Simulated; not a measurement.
# As2O3 (layers cut from the bulk crystal): G0W0 under other settings

A base run on As2O3 (layers cut from the bulk crystal), then changed inputs.

Calculated with an electronic-structure code; G0W0 on PBE, plane waves, PAW; PAW set soft_1.

In doubt: GW ran without a cut-off Coulomb interaction for the vacuum (step 4), so the values of those runs are not to be relied on.

## 1. The structure

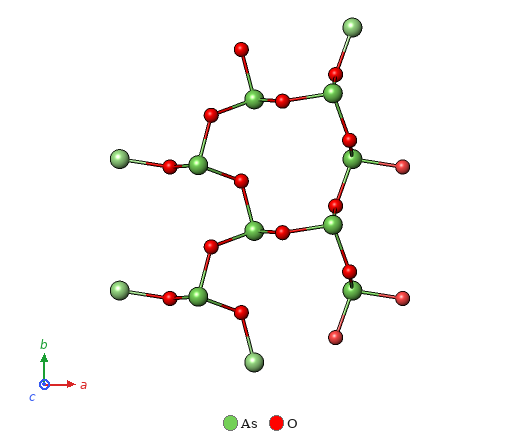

The starting structure, seen from above (arsenic green, oxygen red). 1×2×1 cells are drawn. Some periodic images of atoms are drawn too.

The cell holds 10 atoms: 4 As and 6 O. Cell: a = 8.198 Å, b = 4.633 Å, c = 27.500 Å, α = 90.0°, β = 90.0°, γ = 90.0°. It derives from As2O3. Vacuum lies along c.

Structure file:

```cif
data_structure
_symmetry_space_group_name_H-M 'P 1'
_symmetry_Int_Tables_number 1
_cell_length_a 8.1981
_cell_length_b 4.6332
_cell_length_c 27.5000
_cell_angle_alpha 90.000
_cell_angle_beta 90.000
_cell_angle_gamma 90.000
_cell_volume 1044.53
loop_
_atom_site_label
_atom_site_type_symbol
_atom_site_fract_x
_atom_site_fract_y
_atom_site_fract_z
_atom_site_occupancy
As1 As 0.94886 0.21167 0.46059 1
O2 O 0.16483 0.15167 0.46098 1
O3 O 0.87674 0.85430 0.47723 1
As4 As 0.52692 0.66544 0.48306 1
O5 O 0.47137 0.04413 0.48659 1
O6 O 0.34210 0.54413 0.51341 1
As7 As 0.28655 0.16544 0.51694 1
O8 O 0.93673 0.35430 0.52277 1
O9 O 0.64864 0.65167 0.53902 1
As10 As 0.86462 0.71167 0.53941 1
```

The structure was relaxed with PBE-D3(BJ). The runs that relaxed it are not among those shown. The Coulomb interaction is cut off across the vacuum.

## 2. The base run: 2×2×1 mesh, 332 empty bands, screening to 27 eV, PAW set soft_1 files

G0W0 replaces the xc potential by the self-energy, built once from these orbitals. Only a window of levels is corrected, while the sums run over the empty bands that the input names. This step takes PAW set soft_1 files.

Contents of input.yaml:

```yaml
crystal:
  lattice:
    - [8.1980617427, 0.0, 0.0]
    - [0.0, 4.6331604154, 0.0]
    - [0.0, 0.0, 27.5]
  atoms:
    - { symbol: As, position: [0.9488585747, 0.2116722287, 0.4605879361] }
    - { symbol: O, position: [0.1648331314, 0.1516713201, 0.4609818507] }
    - { symbol: O, position: [0.8767442571, 0.8543001916, 0.4772318973] }
    - { symbol: As, position: [0.5269212276, 0.6654446522, 0.4830646808] }
    - { symbol: O, position: [0.4713714786, 0.0441316074, 0.4865871323] }
    - { symbol: O, position: [0.3421023774, 0.5441316074, 0.5134128677] }
    - { symbol: As, position: [0.2865526284, 0.1654446522, 0.5169353192] }
    - { symbol: O, position: [0.9367295989, 0.3543001916, 0.5227681027] }
    - { symbol: O, position: [0.6486407246, 0.6516713201, 0.5390181493] }
    - { symbol: As, position: [0.8646152813, 0.7116722287, 0.5394120639] }
  periodic: [true, true, false]
kpoints:
  mp_grid: { grid: [2, 2, 1] }
hamiltonian:
  xc: pbe
  pseudopotentials: { kind: paw, paw: { folder: soft_1 } }
scf:
  occupations: { method: fixed }
gw:
  n_empty_bands: 332
  ecut_chi: 27.0
  qp_bands: [v3, c3]
  qp_kpoints: band_edges
  screening: { model: contour_deformation }
```

Run with:

```bash
$ dft run input.yaml --threads 4 --pin off --max-ram 17510MiB --backend cpu --events-out ev --progress --plain --runs-dir out
```

Numbers of over 12 decimals in the logs are rounded to 6 here.

The program printed:

```text
Engine: dft, aarch64-unknown-linux-gnu
Pseudopotentials: kind: paw
Pseudopotential: As, paw, valence charge 15, recommended cutoff 420 eV (normal), soft_1/As.paw
Pseudopotential: O, paw, valence charge 6, recommended cutoff 420 eV (normal), soft_1/O.paw
Functional definition: PBE
  parameter kappa = 0.804
  parameter beta = 0.066725
  exchange = pbe_x(kappa = kappa, mu = beta*pi^2/3)
  correlation = pbe_c(beta = beta)
Crystal: 10 atoms, lattice volume = 1044.531 Å³
Basis set: ecut = 420 eV, 20439 PW (Γ)
Bands: 58, of which v1, the nominal top of the filled ones, is band 48 counted from 1 (47 counted from 0)
Symmetry: 2 space group operations
Space group: P21 (ITA 4), of the structure as read, at distance tolerance 1.0e-4 Å
k-points: 4
Non-local potential: As, projectors of the file, l = 0: 2, l = 1: 2, l = 2: 3, l = 3: 1
Non-local potential: O, projectors of the file, l = 0: 2, l = 1: 2, l = 2: 1
PAW form: soft (Blöchl's): semilocal exchange-correlation on the pseudo side does not see the compensation charge
PAW one-centre angular grid: As, 590 points (default); XC on 64 Gauss nodes
PAW one-centre angular grid: O, 110 points (default); XC on 64 Gauss nodes
Initial density: superposition of atomic densities (neutral atoms: chi_scale 0, normalization atom)
Initial wavefunctions: pseudopotential atomic-orbital guess
Functional: x = pbe(κ = 0.804, μ = 0.219515), c = pbe(β = 0.066725)
SCF iter   1: F=—  HF=-22835.693856 eV  |F-HF|=—  |Δ(HF+E_count)|=         —  Δρ=5.78e-2  dr2=3.50e1  ethr=3.10e-3  ⟨swp⟩=6.5  Hψ=870  notcnv=0  defer=28
preconditioner: auto → Resta (q_TF=auto, 1.833 Å⁻¹)  ε∞=1.5  [insulator: Δε(μ)=5.175 eV  Ē_g=10.801 eV  n_scr=122 (ndim 8)  ℏωp=7.6 eV  f_vac=0.803  ε∞_Penn≈1.5  vacuum switching on, ρ_ref=8.5e-3 e/Å³]
SCF iter   2: F=—  HF=-22828.660364 eV  |F-HF|=—  |Δ(HF+E_count)|=    7.03e0  Δρ=3.85e-2  dr2=9.63e0  ethr=3.10e-3  ⟨swp⟩=4.0  Hψ=517  notcnv=0  defer=30
SCF iter   3: F=—  HF=-22826.415802 eV  |F-HF|=—  |Δ(HF+E_count)|=    2.24e0  Δρ=9.13e-3  dr2=5.00e-1  ethr=3.10e-3  ⟨swp⟩=3.2  Hψ=422  notcnv=0  defer=32
SCF iter   4: F=—  HF=-22826.375777 eV  |F-HF|=—  |Δ(HF+E_count)|=   4.00e-2  Δρ=4.22e-3  dr2=1.84e-1  ethr=5.21e-4  ⟨swp⟩=3.0  Hψ=396  notcnv=0  defer=31
SCF iter   5: F=—  HF=-22826.341762 eV  |F-HF|=—  |Δ(HF+E_count)|=   3.40e-2  Δρ=1.55e-3  dr2=2.31e-2  ethr=1.91e-4  ⟨swp⟩=3.0  Hψ=363  notcnv=0  defer=32
SCF iter   6: F=—  HF=-22826.336784 eV  |F-HF|=—  |Δ(HF+E_count)|=   4.98e-3  Δρ=3.50e-4  dr2=7.20e-4  ethr=2.41e-5  ⟨swp⟩=3.0  Hψ=355  notcnv=0  defer=32
SCF iter   7: F=—  HF=-22826.337041 eV  |F-HF|=—  |Δ(HF+E_count)|=   2.57e-4  Δρ=2.80e-4  dr2=7.20e-4  ethr=7.50e-7  ⟨swp⟩=3.0  Hψ=409  notcnv=0  defer=32
[...]
SCF 1 converged in 10 iterations: F = -22826.336935 eV  dr2 = 6.75e-8
[...]
NSCF: frozen V_eff on 4 k-points
G₀W₀ screening: q 1/4
[... further progress lines ...]
SCF converged after 10 iterations
Free energy (F): -22826.336935 eV
Harris-Foulkes:  -22826.336935 eV  (|F-HF|=2.20e-9)
Internal energy: -22826.336935 eV  (E = F + TS)
E sigma→0 (E₀):  -22826.336935 eV
Fermi energy:    -6.197691 eV
--- Per-component energies (eV) ---
  E_band       = -2407.410496
  E_kinetic    = 1391.460851
  E_local      = -140119.580715  (includes V_loc(G=0)·N_el)
  E_nonlocal   = -1250.045527
  E_hartree    = 69560.658590
  E_xc         = -705.264372
  E_vxc        = -834.917573  (∫ρ·V_xc dr)
  E_paw        = -9033.859719  (= ΣΔE_a)
  E_vpaw       = -715.670957  (= ΣTr[D̂ρ^β])
  E_aug_tail   = 0.004535  (compensation charges beyond the density's cutoff)
  E_ewald      = 57330.289422
  E_smearing   = -0.000000  (= −TS)
  E_closure    = 0.000000  (closes the sum)
  Σ components = -22826.336935   (vs F -22826.336935, Δ=0.00e0)
--- Band table (eV) ---
  k-point 0: bands = [... 44 lower, -7.4288, -7.0389, -6.9045, -6.1977, -2.1140, -1.8121 (-1.8121°), -1.6302 (-1.6302°), -1.1114 (-1.1114°), ... 6 higher]
  k-point 1: bands = [... 44 lower, -7.5017, -7.5017, -6.7928, -6.7928, -1.7981, -1.7981, -1.5579, -1.5579, ... 6 higher]
  k-point 2: bands = [... 44 lower, -7.5060, -7.3400, -6.6940, -6.2549, -2.2211, -2.1956, -1.2898 (-1.2898°), -1.2728 (-1.2728°), ... 6 higher]
  k-point 3: bands = [... 44 lower, -7.3257, -7.3257, -6.7950, -6.7950, -2.0023, -2.0023, -1.6405, -1.6405, ... 6 higher]
  ° read free of the cell's end (the report's vacuum.weakly_bound_levels)
--- G₀W₀: contour deformation, 5 samples at zero and on the imaginary axis and 1 off it, 4 q-points, 332 empty bands' worth ---
  eigenvalues of the whole cell's RPA ε∞ on this k-mesh (on a slab, of 1 + 4πα/V) = 1.1102, 1.4511, 1.4539; static W/v taken at q = 0 is 0.790898
  gw.qp_kpoints: band_edges: 4 of 4 stored k-points solved, in 1 pass; an edge of the gap read off the rows below is read off those points alone
    ik  band        ε_KS         Σx   Σc(E_QP)       V_xc       Z   E_QP_lin       E_QP  E_QP is
     0    46     -7.0389   -24.5860     3.7596   -19.5560  0.7791    -8.3407    -8.3094  root
     0    47     -6.9045   -22.1706     2.7730   -18.3190  0.7963    -8.0028    -7.9832  root
     0    48     -6.1977   -22.4584     2.6616   -18.7553  0.8003    -7.2558    -7.2391  root
     0    49     -2.1140    -8.5739    -2.5586   -12.9042  0.8318    -0.2927    -0.3424  root
     0    50     -1.8121    -8.9917    -2.7338   -13.5255  0.8285     0.0399    -0.0121  root
     0    51     -1.6302    -9.4483    -2.9851   -14.3960  0.8202     0.4007     0.3325  root
     1    46     -7.5017   -25.1980     4.1485   -19.7160  0.7703    -8.8732    -8.8352  root
     1    47     -6.7928   -22.6333     2.9693   -18.5434  0.7928    -7.9349    -7.9133  root
[...]
3    48     -6.7950   -22.8024     3.0445   -18.6186  0.7922    -7.9568    -7.9343  root
     3    49     -2.0023    -9.1243    -2.7502   -13.5898  0.8269    -0.2416    -0.2870  root
     3    50     -2.0023    -9.1243    -2.7502   -13.5898  0.8269    -0.2416    -0.2870  root
     3    51     -1.6405    -9.4434    -2.6819   -13.9091  0.8246     0.1965     0.1433  root
```

The job ended after 83 s (4 threads of Arm Neoverse V1, shared host; peak memory 4.5 GiB; 5.4 min of CPU time).

Numbers from this step:

```yaml
bands_summed: 380
plane_waves_in_the_screening_matrix: 307
q_points_in_the_mesh: 4
g0w0_gap_on_the_mesh: 6.804 eV
k_of_the_valence_top: 0, 0, 0
k_of_the_conduction_bottom: -0.5, 0, 0
starting_gap_on_the_mesh: 3.977 eV
z_at_the_valence_top: 0.8003
z_at_the_conduction_bottom: 0.8303
least_direct_g0w0_gap_on_the_computed_points: 6.853 eV
```

The gap on the mesh goes from 3.98 eV to 6.80 eV, a correction of +2.83 eV, though a band edge has moved to another state.

## 3. Variant: taller cell

The cell differs from the one that the last finished run ended in (c 27.500 → 39.500 Å).

Contents of input.yaml:

```yaml
crystal:
  lattice:
    - [8.1980617427, 0.0, 0.0]
    - [0.0, 4.6331604154, 0.0]
    - [0.0, 0.0, 39.5]
  atoms:
    - { symbol: As, position: [0.9488585747, 0.2116722287, 0.4725612213] }
    - { symbol: O, position: [0.1648331314, 0.1516713201, 0.4728354657] }
    - { symbol: O, position: [0.8767442571, 0.8543001916, 0.4841487893] }
    - { symbol: As, position: [0.5269212276, 0.6654446522, 0.4882095879] }
    - { symbol: O, position: [0.4713714786, 0.0441316074, 0.4906619276] }
    - { symbol: O, position: [0.3421023774, 0.5441316074, 0.5093380724] }
    - { symbol: As, position: [0.2865526284, 0.1654446522, 0.5117904121] }
    - { symbol: O, position: [0.9367295989, 0.3543001916, 0.5158512107] }
    - { symbol: O, position: [0.6486407246, 0.6516713201, 0.5271645343] }
    - { symbol: As, position: [0.8646152813, 0.7116722287, 0.5274387787] }
  periodic: [true, true, false]
kpoints:
  mp_grid: { grid: [2, 2, 1] }
hamiltonian:
  xc: pbe
  pseudopotentials: { kind: paw, paw: { folder: soft_1 } }
scf:
  occupations: { method: fixed }
gw:
  n_empty_bands: 477
  ecut_chi: 27.0
  qp_bands: [v3, c3]
  qp_kpoints: band_edges
  screening: { model: contour_deformation }
```

The program printed:

```text
[...]
Crystal: 10 atoms, lattice volume = 1500.326 Å³
Basis set: ecut = 420 eV, 29353 PW (Γ)
Bands: 58, of which v1, the nominal top of the filled ones, is band 48 counted from 1 (47 counted from 0)
[... 1 set-up line as in the run before ...]
[...]
k-points: 4
[...]
SCF iter   1: F=—  HF=-22835.694214 eV  |F-HF|=—  |Δ(HF+E_count)|=         —  Δρ=4.82e-2  dr2=3.51e1  ethr=3.10e-3  ⟨swp⟩=5.8  Hψ=825  notcnv=0  defer=28
[...]
SCF iter  10: F=-22826.337088 eV  HF=-22826.337088 eV  |F-HF|=9.59e-9  |Δ(HF+E_count)|=   1.21e-7  Δρ=2.18e-6  dr2=4.57e-8  ethr=1.04e-10  ⟨swp⟩=18.2  Hψ=1287  notcnv=0
SCF 1 converged in 10 iterations: F = -22826.337088 eV  dr2 = 4.57e-8
[...]
NSCF: frozen V_eff on 4 k-points
G₀W₀ screening: q 1/4
[... further progress lines ...]
SCF converged after 10 iterations
Free energy (F): -22826.337088 eV
[...]
Internal energy: -22826.337088 eV  (E = F + TS)
E sigma→0 (E₀):  -22826.337088 eV
Fermi energy:    -6.197715 eV
[...]
--- Band table (eV) ---
  k-point 0: bands = [... 44 lower, -7.4288, -7.0389, -6.9046, -6.1977, -2.1140, -1.8121 (-1.8121°), -1.6302 (-1.6302°), -1.1114 (-1.1114°), ... 6 higher]
  k-point 1: bands = [... 44 lower, -7.5017, -7.5017, -6.7928, -6.7928, -1.7981, -1.7981, -1.5579, -1.5579, ... 6 higher]
  k-point 2: bands = [... 44 lower, -7.5061, -7.3400, -6.6940, -6.2549, -2.2211, -2.1956, -1.2898 (-1.2898°), -1.2729 (-1.2729°), ... 6 higher]
  k-point 3: bands = [... 44 lower, -7.3257, -7.3257, -6.7950, -6.7950, -2.0023, -2.0023, -1.6405, -1.6405, ... 6 higher]
  ° read free of the cell's end (the report's vacuum.weakly_bound_levels)
[...]
bands read: the sum over 525 bands ends inside a degenerate multiplet in 2 slots, whose members it reads at an even weight; the widest, k=1: bands 525 to 526 (counted from 1) at 1/2 each
[...]
0    46     -7.0389   -24.5861     3.7564   -19.5560  0.7792    -8.3441    -8.3126  root
     0    47     -6.9046   -22.1707     2.7710   -18.3190  0.7964    -8.0049    -7.9852  root
     0    48     -6.1977   -22.4584     2.6588   -18.7553  0.8004    -7.2587    -7.2419  root
     0    49     -2.1140    -8.5738    -2.5610   -12.9040  0.8318    -0.2953    -0.3448  root
     0    50     -1.8121    -8.9916    -2.7385   -13.5254  0.8285     0.0350    -0.0168  root
     0    51     -1.6302    -9.4483    -2.9884   -14.3960  0.8203     0.3971     0.3291  root
     1    46     -7.5017   -25.1980     4.1456   -19.7160  0.7704    -8.8763    -8.8381  root
     1    47     -6.7928   -22.6333     2.9664   -18.5434  0.7929    -7.9379    -7.9162  root
[...]
3    48     -6.7950   -22.8023     3.0417   -18.6185  0.7923    -7.9597    -7.9371  root
     3    49     -2.0023    -9.1243    -2.7542   -13.5898  0.8269    -0.2458    -0.2910  root
     3    50     -2.0023    -9.1243    -2.7542   -13.5898  0.8269    -0.2458    -0.2910  root
     3    51     -1.6405    -9.4435    -2.6853   -13.9092  0.8246     0.1929     0.1399  root
```

Wall time 3.3 min (4 threads); peak memory 8.7 GiB.

The G0W0 gap on the mesh is 6.803 eV.

Against the base:

```csv
setting,base,variant
empty bands,332,477
cell height (Å),27.5,39.5
```

```csv
quantity,variant,base
starting gap on the mesh,3.977,3.977
G0W0 gap on the mesh,6.803,6.804
least direct G0W0 gap on the computed points,6.851,6.853
Z at the valence top,0.800,0.800
Z at the conduction bottom,0.830,0.830
```

## 4. Variant: repeated sheets, Coulomb interaction not cut

The cell differs from the one that the last finished run ended in (c 39.500 → 14.200 Å).

Contents of input.yaml:

```yaml
crystal:
  lattice:
    - [8.1980617427, 0.0, 0.0]
    - [0.0, 4.6331604154, 0.0]
    - [0.0, 0.0, 14.2]
  atoms:
    - { symbol: As, position: [0.9488585747, 0.2116722287, 0.4236738198] }
    - { symbol: O, position: [0.1648331314, 0.1516713201, 0.4244366826] }
    - { symbol: O, position: [0.8767442571, 0.8543001916, 0.4559068434] }
    - { symbol: As, position: [0.5269212276, 0.6654446522, 0.4672027268] }
    - { symbol: O, position: [0.4713714786, 0.0441316074, 0.474024376] }
    - { symbol: O, position: [0.3421023774, 0.5441316074, 0.525975624] }
    - { symbol: As, position: [0.2865526284, 0.1654446522, 0.5327972732] }
    - { symbol: O, position: [0.9367295989, 0.3543001916, 0.5440931566] }
    - { symbol: O, position: [0.6486407246, 0.6516713201, 0.5755633174] }
    - { symbol: As, position: [0.8646152813, 0.7116722287, 0.5763261802] }
  periodic: [true, true, true]
kpoints:
  mp_grid: { grid: [2, 2, 1] }
hamiltonian:
  xc: pbe
  pseudopotentials: { kind: paw, paw: { folder: soft_1 } }
scf:
  occupations: { method: fixed }
gw:
  n_empty_bands: 171
  ecut_chi: 27.0
  qp_bands: [v3, c3]
  qp_kpoints: band_edges
  screening: { model: contour_deformation }
```

The program printed:

```text
[...]
Crystal: 10 atoms, lattice volume = 539.358 Å³
Basis set: ecut = 420 eV, 10559 PW (Γ)
Bands: 58, of which v1, the nominal top of the filled ones, is band 48 counted from 1 (47 counted from 0)
[... 1 set-up line as in the run before ...]
[...]
k-points: 4
[...]
SCF iter   1: F=—  HF=-22835.693203 eV  |F-HF|=—  |Δ(HF+E_count)|=         —  Δρ=8.04e-2  dr2=3.51e1  ethr=3.10e-3  ⟨swp⟩=5.0  Hψ=776  notcnv=0  defer=31
[...]
SCF iter  10: F=-22826.336553 eV  HF=-22826.336553 eV  |F-HF|=4.29e-8  |Δ(HF+E_count)|=   1.26e-6  Δρ=3.85e-6  dr2=4.91e-8  ethr=1.04e-10  ⟨swp⟩=11.2  Hψ=980  notcnv=0
SCF 1 converged in 10 iterations: F = -22826.336553 eV  dr2 = 4.91e-8
[...]
G₀W₀ screening: q 1/4
[... further progress lines ...]
[...]
SCF converged after 10 iterations
Free energy (F): -22826.336553 eV
[...]
Internal energy: -22826.336553 eV  (E = F + TS)
E sigma→0 (E₀):  -22826.336553 eV
Fermi energy:    -2.927519 eV
[...]
--- Band table (eV) ---
  k-point 0: bands = [... 44 lower, -4.1586, -3.7687, -3.6344, -2.9275, 1.1582, 1.4580, 1.6401, 2.1537, ... 6 higher]
  k-point 1: bands = [... 44 lower, -4.2315, -4.2315, -3.5226, -3.5226, 1.4722, 1.4722, 1.7125, 1.7125, ... 6 higher]
  k-point 2: bands = [... 44 lower, -4.2358, -4.0698, -3.4239, -2.9846, 1.0498, 1.0749, 1.9806, 1.9970, ... 6 higher]
  k-point 3: bands = [... 44 lower, -4.0555, -4.0555, -3.5248, -3.5248, 1.2680, 1.2680, 1.6297, 1.6297, ... 6 higher]
[...]
0    46     -3.7687   -24.6128     3.8505   -19.5560  0.7753    -5.0036    -4.9750  root
     0    47     -3.6344   -22.2246     2.8862   -18.3190  0.7922    -4.6716    -4.6537  root
     0    48     -2.9275   -22.5134     2.7757   -18.7554  0.7962    -3.9249    -3.9098  root
     0    49      1.1582    -8.5529    -2.6506   -12.9528  0.8263     2.9576     2.9075  root
     0    50      1.4580    -8.9564    -2.8015   -13.5244  0.8238     3.2760     3.2245  root
     0    51      1.6401    -9.4337    -3.0351   -14.3962  0.8160     3.6346     3.5675  root
     1    46     -4.2315   -25.2202     4.2351   -19.7163  0.7666    -5.5351    -5.5004  root
     1    47     -3.5226   -22.6789     3.0778   -18.5435  0.7888    -4.5997    -4.5801  root
[...]
3    48     -3.5248   -22.8439     3.1503   -18.6186  0.7882    -4.6201    -4.5998  root
     3    49      1.2680    -9.1099    -2.8082   -13.5903  0.8225     2.9844     2.9402  root
     3    50      1.2680    -9.1099    -2.8082   -13.5903  0.8225     2.9844     2.9402  root
     3    51      1.6297    -9.4092    -2.7518   -13.9123  0.8199     3.4337     3.3810  root
```

The job ended after 23 s (4 threads; peak memory 1.6 GiB).

Against the base:

```csv
setting,base,variant
empty bands,332,171
cell height (Å),27.5,14.2
Coulomb cut-off,across the vacuum,none
```

```csv
quantity,variant,base
starting gap on the mesh,3.977,3.977
G0W0 gap on the mesh,6.708,6.804
least direct G0W0 gap on the computed points,6.750,6.853
Z at the valence top,0.796,0.800
Z at the conduction bottom,0.826,0.830
```

## 5. Outcome

* base: 6.80 eV, 83 s
* taller cell: 6.80 eV, 3.3 min
* repeated sheets, Coulomb interaction not cut: 6.71 eV, 23 s

In words: Taller cell: the gap moves by −0.002 eV and the time by a factor of 2.4. The variant differs from the base in empty bands and cell height together, so the change can't be laid to one of them. Repeated sheets, Coulomb interaction not cut: the gap moves by −0.10 eV and the time by a factor of 0.28; such settings are too crude to quote. The variant differs from the base in empty bands, cell height and Coulomb cut-off together, so the change can't be laid to one of them. All runs here use a coarse mesh and modest cutoffs; they test settings and are not final values. Mesh or cutoff lie under what a gap needs, so these runs test behaviour and cost; their gaps are not to be quoted. The mesh in the plane is coarse for a sheet; gap and any exciton binding can still move on denser ones. The many-body steps are scalar-relativistic: spin-orbit coupling is not in them.

[Paths, hosts, dates, memory and timing lines, banners, echoed tables and standing remarks are left out of the program output.]

[Logs are printed without paths, hosts, clocks, repeated set-up lines and the standing remarks that a program may print on its own settings, such as how far it seeks lower states.]

[Runs of the session that timed out or met a known fault of the program may be left out.]

[Cells called generated may have been cut or substituted from an entry of the Crystallography Open Database or the Materials Project.]

[Hosts, paths, dates, database ids (printed as entryN), source tags and the programs' standing remarks are cut or masked in the printed files.]
